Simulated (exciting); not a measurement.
## ScSi2: 7 runs along one coordinate

System: ScSi2 (P6/mmm, 3 atoms in the cell).
Method: Kohn-Sham DFT of a periodic cell, PBE, all-electron LAPW+lo, shipped species files, no spin polarisation (exciting sodium).

The 7 runs differ only in the geometry, by an even scaling of the cell at fixed fractional positions. The structure derives from an entry of the Crystallography Open Database.

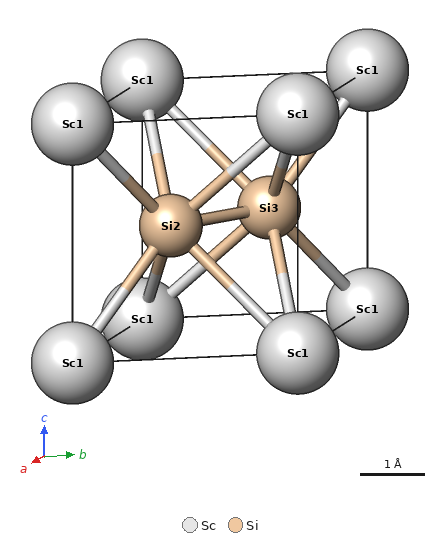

Figure 1. The structure of run 4 (ball-and-stick view of the cell of the calculation, seen slightly off an axis; atoms are numbered from 1 in the order of the input).

## Input of run 4
```
<input>
  <title>ScSi2</title>
  <structure speciespath="./" tshift="false">
    <crystal scale="1">
      <basevect>6.916397616130 0.000000000000 0.000000000000</basevect>
      <basevect>-3.458198808065 5.989776038335 0.000000000000</basevect>
      <basevect>0.000000000000 0.000000000000 7.313240102302</basevect>
    </crystal>
    <species speciesfile="Sc.xml" rmt="2">
      <atom coord="0.000000000000 0.000000000000 0.000000000000"/>
    </species>
    <species speciesfile="Si.xml" rmt="1.91">
      <atom coord="0.666666666700 0.333333333300 0.500000000000"/>
      <atom coord="0.333333333300 0.666666666700 0.500000000000"/>
    </species>
  </structure>
  <groundstate do="fromscratch" ngridk="8 8 7" rgkmax="7.6" gmaxvr="14" lmaxapw="10" lmaxmat="10" lmaxvr="8" xctype="GGA_PBE" stype="Fermi Dirac" swidth="0.00183747" nempty="16" ValenceRelativity="iora*" epsengy="1e-06" epspot="1e-06" maxscl="80" tforce="true" outputlevel="normal"/>
</input>
```

Command:
```bash
OMP_NUM_THREADS=1 exciting_smp
```

Run 5 has the same physical settings and fractional positions; its lattice vectors (Å) are:
```
   3.684239    0.000000    0.000000
  -1.842120    3.190645    0.000000
   0.000000    0.000000    3.895630
```

## Results, with one run withheld

```csv
run,volume per atom (Å³),"free energy per atom, from the lowest run given (meV)"
1,14.067,288.51
2,14.367,220.72
3,14.666,161.71
4,14.965,110.85
5,15.265,?
6,15.564,30.54
7,15.863,0.00
```

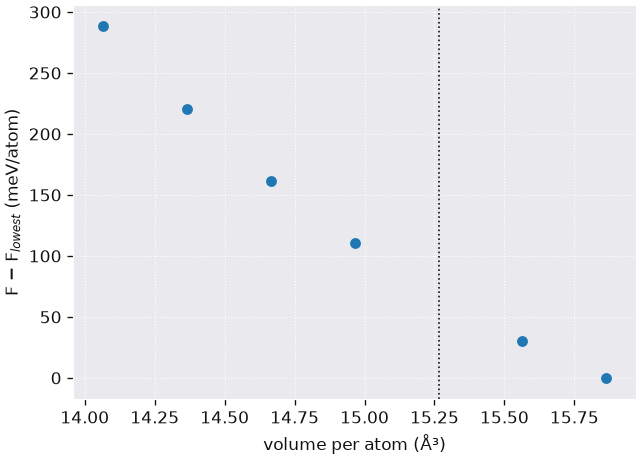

Figure 2. Free energy per atom of the runs given; the dotted line marks run 5.

Fit the runs given and predict run 5.

A cubic polynomial in V^(−2/3) (the Birch–Murnaghan form), fitted to the 6 runs given, misses them by at most 0.07 meV per atom. With x = V^(−2/3) − 0.16520 Å⁻², it reads F = 122.41 + 22109 x + 6.012e+05 x² − 6.8647e+05 x³ (meV per atom). At run 5 it gives 67.22 meV per atom, and the run itself gives 67.39. The fit has no minimum inside this range.

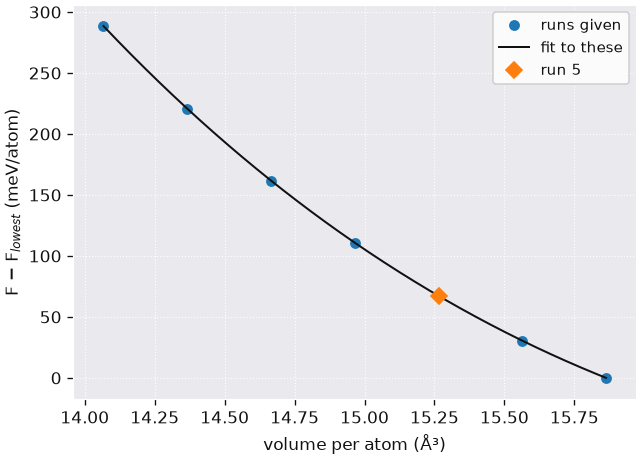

Figure 3. The fit and the withheld run.

## Some lines of the output (run 5)
```
[...]
 Absolute change in total energy   (target) :  0.252715E-04  ( 0.100000E-05)
 Total energy                               :     -1344.31340819
 Fermi energy                               :         0.37731605
 DOS at Fermi energy (states/Ha/cell)       :        42.72346309
 Absolute change in total energy   (target) :  0.825547E-05  ( 0.100000E-05)
 Total energy                               :     -1344.31340890
 Fermi energy                               :         0.37731604
 DOS at Fermi energy (states/Ha/cell)       :        42.72346852
 Absolute change in total energy   (target) :  0.715327E-06  ( 0.100000E-05)
 Total energy                               :     -1344.31340903
 DOS at Fermi energy (states/Ha/cell)       :        42.72346822
 Absolute change in total energy   (target) :  0.131504E-06  ( 0.100000E-05)
 Total energy                               :     -1344.31340899
 DOS at Fermi energy (states/Ha/cell)       :        42.72346827
```

Wall time of the runs with 3 atoms in the input: PBE single point, 60 s; PBE equation of state (6 runs), 53 to 75 s each. They ran on one thread of Intel Xeon 6975P-C (Granite Rapids). Each time covers all that its run computed. The hosts were shared with other jobs, which can slow a run.
